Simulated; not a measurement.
Geometry relaxation, with input and output: Pt2Te3 (part 1 of 2)

Pt2Te3 (R-3m, 10 atoms in the cell), computed with DFT PBE+D3(BJ), scalar-relativistic, plane waves, PAW, no spin polarisation.

The structure derives from an entry of the Crystallography Open Database.

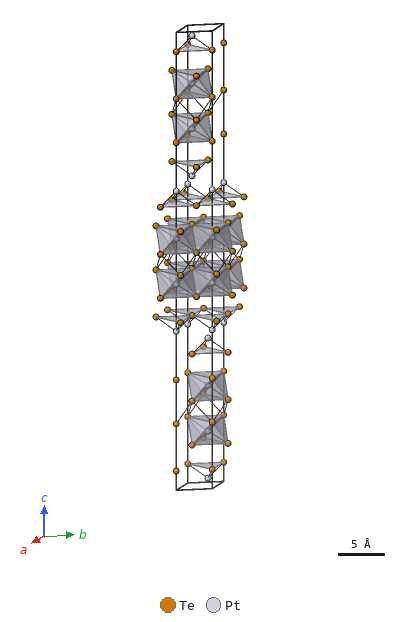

Fig. 1: The starting structure (polyhedral view of the cell 3 times as large as that of the calculation, set on its symmetry axes, seen slightly off an axis; polyhedra are completed across the faces of the cell). An atom can appear more than once, as a periodic image.

## The input
```yaml
crystal:
  lattice:
    - [2.0015000668, 1.1555666024, 16.96333]
    - [-2.0015000668, 1.1555666024, 16.96333]
    - [0.0, -2.3111332047, 16.96333]
  atoms:
    - { symbol: Te, position: [0.145, 0.145, 0.145] }
    - { symbol: Te, position: [0.855, 0.855, 0.855] }
    - { symbol: Te, position: [0.042, 0.042, 0.042] }
    - { symbol: Te, position: [0.958, 0.958, 0.958] }
    - { symbol: Te, position: [0.241, 0.241, 0.241] }
    - { symbol: Te, position: [0.759, 0.759, 0.759] }
    - { symbol: Pt, position: [0.347, 0.347, 0.347] }
    - { symbol: Pt, position: [0.653, 0.653, 0.653] }
    - { symbol: Pt, position: [0.45, 0.45, 0.45] }
    - { symbol: Pt, position: [0.55, 0.55, 0.55] }
basis:
  ecutwfc: 420
kpoints:
  mp_grid: { grid: [6, 6, 6] }
hamiltonian:
  xc: pbe
  dispersion: d3bj
scf:
  occupations: { method: gaussian, width: 0.1 }
output:
  forces: true
  stress: true
  eigenvalues: true
relax:
  adjacent_minimum: "off"
  f_tol: 0.05
  max_steps: 80
  cell: { stress_tol: 0.5 }
```

Launched with:
```bash
dft run input.yaml --threads 2 --pin off --max-ram 5120MiB --backend cpu --events-out ev --progress --plain --runs-dir out
```

## Log
```
basis.fft_grid_basis auto: the FFT boxes are laid along the combinations [[1, 0, -1], [0, 1, -1], [0, 0, 1]] of the cell's own vectors, 4.003, 4.003 and 17.120 Å long. The dense box has 27×27×120 points. Along the cell's own vectors, as sized, it would have 120×120×120, 19.75 times as many. Of the 12 symmetry operations that the crystal satisfies within crystal.symmetry.tolerance (time reversal apart; of a slab, those that keep its plane) the dense box along the cell's own vectors carries 12, and the one as laid loses 8 of those. basis.fft_grid_basis: typed keeps the cell's own vectors: state it where this run's energies or levels are differenced outside the engine with another run's, or held beside a run that keeps those vectors.
Engine: dft, x86_64-unknown-linux-gnu
Pseudopotentials: kind: paw
Pseudopotential: Te, paw, valence charge 16, recommended cutoff 420 eV (normal), Te.paw
Pseudopotential: Pt, paw, valence charge 18, recommended cutoff 420 eV (normal), Pt.paw
Functional definition: PBE
  parameter kappa = 0.804
  parameter beta = 0.06672455060314922
  exchange = pbe_x(kappa = kappa, mu = beta*pi^2/3)
  correlation = pbe_c(beta = beta)
Crystal: 10 atoms, lattice volume = 235.404 Å³
Basis set: ecut = 420 eV, 4641 PW (Γ), FFT grids on a1−a3, a2−a3, a3, exchange–correlation on 54×54×240 points (8 copies of the dense FFT grid, shifted against one another)
Bands: 101, of which v1, the nominal top of the filled ones, is band 84 counted from 1 (83 counted from 0)
Symmetry: 12 space group operations
Space group: R-3m (ITA 166), of the structure as read, at distance tolerance 6.2e-5 Å
k-points: 32 of 216
Non-local potential: Te, projectors of the file, l = 0: 2, l = 1: 2, l = 2: 2, l = 3: 2
Non-local potential: Pt, projectors of the file, l = 0: 3, l = 1: 2, l = 2: 2, l = 3: 1
PAW form: soft (Blöchl's): semilocal exchange-correlation on the pseudo side does not see the compensation charge
PAW one-centre angular grid: Te, 590 points (default); XC on 64 Gauss nodes
PAW one-centre angular grid: Pt, 590 points (default); XC on 64 Gauss nodes
Initial density: superposition of atomic densities (neutral atoms: chi_scale 0, normalization atom), corrected by the library's trained network
Initial wavefunctions: pseudopotential atomic-orbital guess
Functional: x = pbe(κ = 0.804, μ = 0.2195149727645171), c = pbe(β = 0.06672455060314922)
SCF iter   1: F=—  HF=-91980.606109 eV  |F-HF|=—  |Δ(HF+E_count)|=         —  Δρ=3.88e-3  dr2=6.79e-2  ethr=1.77e-3  ⟨swp⟩=5.9  Hψ=12087  notcnv=0  defer=57
preconditioner: auto → LDOS  [metal: Δε(μ)=0.055 eV  Ē_g=8.749 eV  σ=0.100 eV  W_gap=0.29  n_scr=72 (ndim 8)  ℏωp=21.1 eV  f_vac=0.011  D(μ)=3.06/eV (n_scr^D=8)  β→1.0]
SCF iter   2: F=—  HF=-91980.614192 eV  |F-HF|=—  |Δ(HF+E_count)|=   8.08e-3  Δρ=3.18e-3  dr2=9.13e-2  ethr=4.04e-5  ⟨swp⟩=2.0  Hψ=6115  notcnv=0  defer=258
SCF iter   3: F=—  HF=-91980.602123 eV  |F-HF|=—  |Δ(HF+E_count)|=   1.21e-2  Δρ=6.81e-4  dr2=4.67e-3  ethr=4.04e-5  ⟨swp⟩=2.0  Hψ=5215  notcnv=0  defer=258
SCF iter   4: F=—  HF=-91980.601502 eV  |F-HF|=—  |Δ(HF+E_count)|=   6.22e-4  Δρ=2.17e-4  dr2=2.02e-4  ethr=2.78e-6  ⟨swp⟩=2.0  Hψ=5053  notcnv=0  defer=258
SCF iter   5: F=—  HF=-91980.601468 eV  |F-HF|=—  |Δ(HF+E_count)|=   3.33e-5  Δρ=4.49e-5  dr2=5.25e-6  ethr=1.20e-7  ⟨swp⟩=2.0  Hψ=4421  notcnv=0  defer=258
SCF iter   6: F=—  HF=-91980.601513 eV  |F-HF|=—  |Δ(HF+E_count)|=   4.46e-5  Δρ=1.10e-5  dr2=4.69e-7  ethr=3.13e-9  ⟨swp⟩=2.0  Hψ=4863  notcnv=0  defer=222
SCF iter   7: F=-91980.601513 eV  HF=-91980.601513 eV  |F-HF|=3.74e-9  |Δ(HF+E_count)|=   1.30e-7  Δρ=3.32e-6  dr2=2.48e-8  ethr=5.95e-11  ⟨swp⟩=11.6  Hψ=15567  notcnv=0
SCF 1 converged in 7 iterations: F = -91980.601513 eV  dr2 = 2.48e-8
  greatest PAW one-centre occupation: 1.000 electrons in one spin orbital (limit 2), on the Pt atom at site 9 (counted from 0), in its partial waves of l = 0
relax step   1: F+E_penalty+E_count = -91980.60151295 eV  Δ(F+E_penalty+E_count) = +0.000e0 eV  max|allowed force component| = 1.340e0 eV/Å  Δτ_max = 0.0000 Å  P = -0.243 GPa  Ω = 235.404 Å³  (7 SCF iters, dr2 threshold 1.00e-7 eV, accepted)
Crystal: 10 atoms, lattice volume = 234.807 Å³
Basis set: ecut = 420 eV, 4617 PW (Γ), FFT grids on a1−a3, a2−a3, a3, exchange–correlation on 54×54×240 points (8 copies of the dense FFT grid, shifted against one another)
Initial density: handed on by an earlier stage of this run
Initial wavefunctions: those handed on with the density
iter 1 solved again at ethr=1.06e-4 eV; its pass at ethr=3.10e-3 eV (dr2=1.78e-1 eV) is discarded
SCF iter   1: F=—  HF=-91981.093425 eV  |F-HF|=—  |Δ(HF+E_count)|=         —  Δρ=1.16e-2  dr2=1.77e-1  ethr=1.06e-4  ⟨swp⟩=1.7  Hψ=15154  notcnv=0
preconditioner: auto → LDOS  [metal: Δε(μ)=0.117 eV  Ē_g=8.872 eV  σ=0.100 eV  W_gap=0.48  n_scr=72 (ndim 8)  ℏωp=21.1 eV  f_vac=0.011  D(μ)=1.85/eV (n_scr^D=6)  β→1.0]
SCF iter   2: F=—  HF=-91981.122521 eV  |F-HF|=—  |Δ(HF+E_count)|=   2.91e-2  Δρ=5.16e-3  dr2=4.50e-1  ethr=1.05e-4  ⟨swp⟩=2.8  Hψ=6374  notcnv=0  defer=1  recentre
SCF iter   3: F=—  HF=-91981.085766 eV  |F-HF|=—  |Δ(HF+E_count)|=   3.68e-2  Δρ=3.79e-3  dr2=6.53e-2  ethr=1.05e-4  ⟨swp⟩=2.6  Hψ=5239  notcnv=0  defer=8
SCF iter   4: F=—  HF=-91981.080909 eV  |F-HF|=—  |Δ(HF+E_count)|=   4.86e-3  Δρ=2.26e-4  dr2=1.55e-4  ethr=3.89e-5  ⟨swp⟩=1.2  Hψ=3736  notcnv=0  defer=8
SCF iter   5: F=—  HF=-91981.081054 eV  |F-HF|=—  |Δ(HF+E_count)|=   1.45e-4  Δρ=9.51e-5  dr2=2.26e-5  ethr=9.24e-8  ⟨swp⟩=2.4  Hψ=5281  notcnv=0  defer=8
SCF iter   6: F=—  HF=-91981.081051 eV  |F-HF|=—  |Δ(HF+E_count)|=   2.26e-6  Δρ=2.94e-5  dr2=1.91e-6  ethr=1.34e-8  ⟨swp⟩=2.0  Hψ=4603  notcnv=0  defer=8
SCF iter   7: F=-91981.081052 eV  HF=-91981.081052 eV  |F-HF|=9.11e-8  |Δ(HF+E_count)|=   3.91e-7  Δρ=7.24e-6  dr2=1.75e-7  ethr=5.95e-10  ⟨swp⟩=9.5  Hψ=14860  notcnv=0
SCF 2 converged in 7 iterations: F = -91981.081052 eV  dr2 = 1.75e-7
relax step   2: F+E_penalty+E_count = -91981.08105165 eV  Δ(F+E_penalty+E_count) = -4.795e-1 eV  max|allowed force component| = 9.650e-1 eV/Å  Δτ_max = 0.1949 Å  P = +0.214 GPa  Ω = 234.807 Å³  energy of the carried Pulay correction = +1.662e-4 eV  (7 SCF iters, dr2 threshold 1.00e-6 eV, accepted)
Crystal: 10 atoms, lattice volume = 237.132 Å³
Basis set: ecut = 420 eV, 4659 PW (Γ), FFT grids on a1−a3, a2−a3, a3, exchange–correlation on 54×54×240 points (8 copies of the dense FFT grid, shifted against one another)
iter 1 solved again at ethr=1.92e-4 eV; its pass at ethr=3.10e-3 eV (dr2=3.23e-1 eV) is discarded
SCF iter   1: F=—  HF=-91981.200043 eV  |F-HF|=—  |Δ(HF+E_count)|=         —  Δρ=1.98e-2  dr2=3.21e-1  ethr=1.92e-4  ⟨swp⟩=1.9  Hψ=14653  notcnv=0
preconditioner: auto → LDOS  [metal: Δε(μ)=0.037 eV  Ē_g=8.834 eV  σ=0.100 eV  W_gap=0.20  n_scr=72 (ndim 8)  ℏωp=21.0 eV  f_vac=0.013  D(μ)=1.69/eV (n_scr^D=6)  β→1.0]
SCF iter   2: F=—  HF=-91981.254602 eV  |F-HF|=—  |Δ(HF+E_count)|=   5.46e-2  Δρ=7.81e-3  dr2=4.75e-1  ethr=1.91e-4  ⟨swp⟩=2.7  Hψ=6505  notcnv=0
SCF iter   3: F=—  HF=-91981.173280 eV  |F-HF|=—  |Δ(HF+E_count)|=   8.13e-2  Δρ=2.67e-3  dr2=9.92e-2  ethr=1.91e-4  ⟨swp⟩=2.5  Hψ=6308  notcnv=0  defer=153
SCF iter   4: F=—  HF=-91981.164507 eV  |F-HF|=—  |Δ(HF+E_count)|=   8.77e-3  Δρ=1.01e-3  dr2=3.51e-3  ethr=5.91e-5  ⟨swp⟩=1.4  Hψ=3577  notcnv=0  defer=153
SCF iter   5: F=—  HF=-91981.163699 eV  |F-HF|=—  |Δ(HF+E_count)|=   8.08e-4  Δρ=1.67e-4  dr2=6.27e-5  ethr=2.09e-6  ⟨swp⟩=2.0  Hψ=5305  notcnv=0  defer=153
SCF iter   6: F=—  HF=-91981.163825 eV  |F-HF|=—  |Δ(HF+E_count)|=   1.26e-4  Δρ=5.05e-5  dr2=7.71e-6  ethr=3.73e-8  ⟨swp⟩=2.0  Hψ=5478  notcnv=0  defer=147
SCF iter   7: F=-91981.163824 eV  HF=-91981.163825 eV  |F-HF|=2.07e-7  |Δ(HF+E_count)|=   2.85e-7  Δρ=1.53e-5  dr2=5.31e-7  ethr=5.95e-10  ⟨swp⟩=10.9  Hψ=16180  notcnv=0
SCF 3 converged in 7 iterations: F = -91981.163824 eV  dr2 = 5.31e-7
relax step   3: F+E_penalty+E_count = -91981.16382434 eV  Δ(F+E_penalty+E_count) = -8.277e-2 eV  max|allowed force component| = 3.115e-1 eV/Å  Δτ_max = 0.1994 Å  P = -0.335 GPa  Ω = 237.132 Å³  energy of the carried Pulay correction = -4.788e-4 eV  (7 SCF iters, dr2 threshold 1.00e-6 eV, accepted)
Crystal: 10 atoms, lattice volume = 233.511 Å³
Basis set: ecut = 420 eV, 4605 PW (Γ), FFT grids on a1−a3, a2−a3, a3, exchange–correlation on 54×54×240 points (8 copies of the dense FFT grid, shifted against one another)
iter 1 solved again at ethr=3.08e-5 eV; its pass at ethr=3.10e-3 eV (dr2=5.18e-2 eV) is discarded
SCF iter   1: F=—  HF=-91981.191770 eV  |F-HF|=—  |Δ(HF+E_count)|=         —  Δρ=6.77e-3  dr2=5.20e-2  ethr=3.08e-5  ⟨swp⟩=2.6  Hψ=15899  notcnv=0
preconditioner: auto → Kerker (q_TF=auto, 2.583 Å⁻¹)  [metal: Δε(μ)=0.071 eV  Ē_g=8.879 eV  σ=0.100 eV  W_gap=0.37  n_scr=72 (ndim 8)  ℏωp=21.2 eV  f_vac=0.009  D(μ)=1.76/eV (n_scr^D=6)]
SCF iter   2: F=—  HF=-91981.186668 eV  |F-HF|=—  |Δ(HF+E_count)|=   5.10e-3  Δρ=3.69e-3  dr2=1.54e-2  ethr=3.08e-5  ⟨swp⟩=1.1  Hψ=3236  notcnv=0
SCF iter   3: F=—  HF=-91981.185534 eV  |F-HF|=—  |Δ(HF+E_count)|=   1.13e-3  Δρ=5.27e-4  dr2=2.93e-3  ethr=9.16e-6  ⟨swp⟩=2.0  Hψ=5058  notcnv=0
SCF iter   4: F=—  HF=-91981.185498 eV  |F-HF|=—  |Δ(HF+E_count)|=   3.56e-5  Δρ=1.77e-4  dr2=1.19e-3  ethr=1.75e-6  ⟨swp⟩=1.0  Hψ=3232  notcnv=0
SCF iter   5: F=—  HF=-91981.185454 eV  |F-HF|=—  |Δ(HF+E_count)|=   4.45e-5  Δρ=8.39e-5  dr2=8.13e-5  ethr=7.09e-7  ⟨swp⟩=1.1  Hψ=3235  notcnv=0
SCF iter   6: F=—  HF=-91981.185576 eV  |F-HF|=—  |Δ(HF+E_count)|=   1.22e-4  Δρ=4.52e-5  dr2=2.57e-5  ethr=4.84e-8  ⟨swp⟩=2.1  Hψ=3779  notcnv=0
SCF iter   7: F=—  HF=-91981.185575 eV  |F-HF|=—  |Δ(HF+E_count)|=   8.83e-7  Δρ=1.90e-5  dr2=1.47e-6  ethr=1.53e-8  ⟨swp⟩=1.2  Hψ=3251  notcnv=0
SCF iter   8: F=-91981.185575 eV  HF=-91981.185575 eV  |F-HF|=3.53e-7  |Δ(HF+E_count)|=   4.01e-7  Δρ=8.14e-6  dr2=5.66e-7  ethr=5.95e-10  ⟨swp⟩=6.2  Hψ=12524  notcnv=0
SCF 4 converged in 8 iterations: F = -91981.185575 eV  dr2 = 5.66e-7
relax step   4: F+E_penalty+E_count = -91981.18557510 eV  Δ(F+E_penalty+E_count) = -2.175e-2 eV  max|allowed force component| = 8.568e-2 eV/Å  Δτ_max = 0.0937 Å  P = +0.570 GPa  Ω = 233.511 Å³  energy of the carried Pulay correction = +5.283e-4 eV  (8 SCF iters, dr2 threshold 1.00e-6 eV, accepted)
Crystal: 10 atoms, lattice volume = 234.283 Å³
Basis set: ecut = 420 eV, 4585 PW (Γ), FFT grids on a1−a3, a2−a3, a3, exchange–correlation on 54×54×240 points (8 copies of the dense FFT grid, shifted against one another)
iter 1 solved again at ethr=1.22e-6 eV; its pass at ethr=3.10e-3 eV (dr2=2.05e-3 eV) is discarded
SCF iter   1: F=—  HF=-91981.195321 eV  |F-HF|=—  |Δ(HF+E_count)|=         —  Δρ=1.04e-3  dr2=2.57e-3  ethr=1.22e-6  ⟨swp⟩=2.3  Hψ=16055  notcnv=0
preconditioner: auto → LDOS  [metal: Δε(μ)=0.065 eV  Ē_g=8.868 eV  σ=0.100 eV  W_gap=0.34  n_scr=72 (ndim 8)  ℏωp=21.1 eV  f_vac=0.010  D(μ)=1.74/eV (n_scr^D=6)  β→1.0]
SCF iter   2: F=—  HF=-91981.195775 eV  |F-HF|=—  |Δ(HF+E_count)|=   4.54e-4  Δρ=7.54e-4  dr2=4.48e-3  ethr=1.22e-6  ⟨swp⟩=2.0  Hψ=4421  notcnv=0
preconditioner: auto → Kerker (q_TF=auto, 2.581 Å⁻¹)  [metal: Δε(μ)=0.072 eV  Ē_g=8.863 eV  σ=0.100 eV  W_gap=0.38  n_scr=72 (ndim 8)  ℏωp=21.1 eV  f_vac=0.010  D(μ)=1.74/eV (n_scr^D=6)  β→0.5]
SCF iter   3: F=—  HF=-91981.195204 eV  |F-HF|=—  |Δ(HF+E_count)|=   5.72e-4  Δρ=2.58e-4  dr2=1.13e-4  ethr=1.22e-6  ⟨swp⟩=2.0  Hψ=4154  notcnv=0
SCF iter   4: F=—  HF=-91981.195321 eV  |F-HF|=—  |Δ(HF+E_count)|=   1.18e-4  Δρ=4.66e-5  dr2=2.95e-5  ethr=6.73e-8  ⟨swp⟩=1.1  Hψ=3234  notcnv=0
SCF iter   5: F=—  HF=-91981.195322 eV  |F-HF|=—  |Δ(HF+E_count)|=   1.68e-7  Δρ=2.24e-5  dr2=7.76e-6  ethr=1.76e-8  ⟨swp⟩=2.0  Hψ=3461  notcnv=0
SCF iter   6: F=-91981.195322 eV  HF=-91981.195322 eV  |F-HF|=2.43e-7  |Δ(HF+E_count)|=   1.92e-7  Δρ=1.05e-5  dr2=6.67e-7  ethr=5.95e-10  ⟨swp⟩=4.8  Hψ=12076  notcnv=0
SCF 5 converged in 6 iterations: F = -91981.195322 eV  dr2 = 6.67e-7
relax step   5: F+E_penalty+E_count = -91981.19532151 eV  Δ(F+E_penalty+E_count) = -9.746e-3 eV  max|allowed force component| = 1.658e-2 eV/Å  Δτ_max = 0.0086 Å  P = +0.005 GPa  Ω = 234.283 Å³  energy of the carried Pulay correction = +3.123e-4 eV  (6 SCF iters, dr2 threshold 1.00e-6 eV, accepted)
Initial wavefunctions: pseudopotential atomic-orbital guess (no wavefunctions were taken with the density)
iter 1 solved again at ethr=1.15e-7 eV; its pass at ethr=3.10e-3 eV (dr2=1.93e-4 eV) is discarded
SCF iter   1: F=—  HF=-91981.194861 eV  |F-HF|=—  |Δ(HF+E_count)|=         —  Δρ=6.52e-5  dr2=9.79e-7  ethr=1.15e-7  ⟨swp⟩=4.0  Hψ=20704  notcnv=0
preconditioner: auto → Kerker (q_TF=auto, 2.581 Å⁻¹)  [metal: Δε(μ)=0.069 eV  Ē_g=8.866 eV  σ=0.100 eV  W_gap=0.37  n_scr=72 (ndim 8)  ℏωp=21.1 eV  f_vac=0.010  D(μ)=1.74/eV (n_scr^D=6)]
SCF iter   2: F=—  HF=-91981.195039 eV  |F-HF|=—  |Δ(HF+E_count)|=   1.77e-4  Δρ=3.33e-5  dr2=5.58e-7  ethr=5.83e-10  ⟨swp⟩=2.0  Hψ=5623  notcnv=0
SCF iter   3: F=—  HF=-91981.195064 eV  |F-HF|=—  |Δ(HF+E_count)|=   2.49e-5  Δρ=4.86e-6  dr2=2.24e-7  ethr=3.32e-10  ⟨swp⟩=1.5  Hψ=3393  notcnv=0
SCF iter   4: F=—  HF=-91981.195064 eV  |F-HF|=—  |Δ(HF+E_count)|=   1.15e-7  Δρ=3.02e-6  dr2=1.08e-7  ethr=1.33e-10  ⟨swp⟩=2.0  Hψ=4152  notcnv=0
SCF iter   5: F=-91981.195064 eV  HF=-91981.195064 eV  |F-HF|=7.79e-9  |Δ(HF+E_count)|=   7.62e-8  Δρ=6.77e-7  dr2=8.45e-9  ethr=5.95e-12  ⟨swp⟩=5.3  Hψ=12467  notcnv=0
SCF 6 converged in 5 iterations: F = -91981.195064 eV  dr2 = 8.45e-9
relax step   6: F+E_penalty+E_count = -91981.19506408 eV  Δ(F+E_penalty+E_count) = +2.574e-4 eV  max|allowed force component| = 1.666e-2 eV/Å  Δτ_max = 0.0000 Å  P = +0.005 GPa  Ω = 234.283 Å³  stress off target by 1.00e-1 GPa  SCF on the basis re-selected at this cell (its energy is not comparable with the rows above)  (5 SCF iters)
```

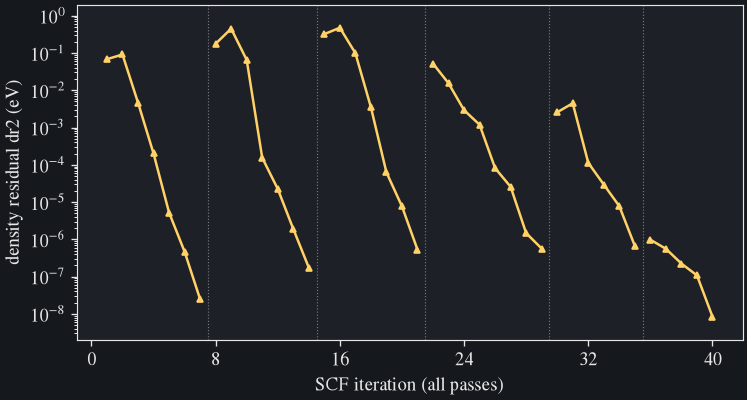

Fig. 2: Convergence of the self-consistent field: density residual dr2 against the SCF iteration. The dotted lines part the SCF passes of the relaxation: geometry steps, rejected trials and re-solves on a re-selected basis. The 6 passes take 5 to 8 iterations each, 40 in all.

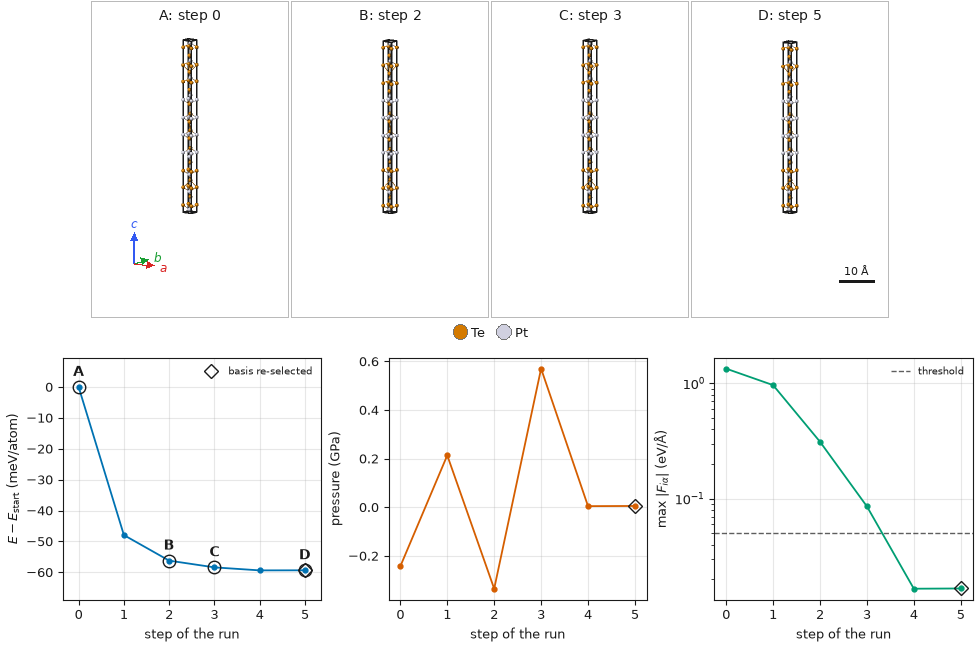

Fig. 3: Frames of the relaxation (ball-and-stick view of the cell 3 times as large as that of the calculation, set on its symmetry axes, seen slightly off an axis) above the curves, on which the letters mark them (the first geometry is step 0 here and step 1 in the log).

Timing: the PBE+D3(BJ) cell relaxation behind this (10 atoms in its input) needed 1.7 min (wall time) on 2 threads of AMD EPYC 7B13 (Zen 3), with a peak memory of 0.99 GiB. The host was shared with other jobs. The program was a development build.
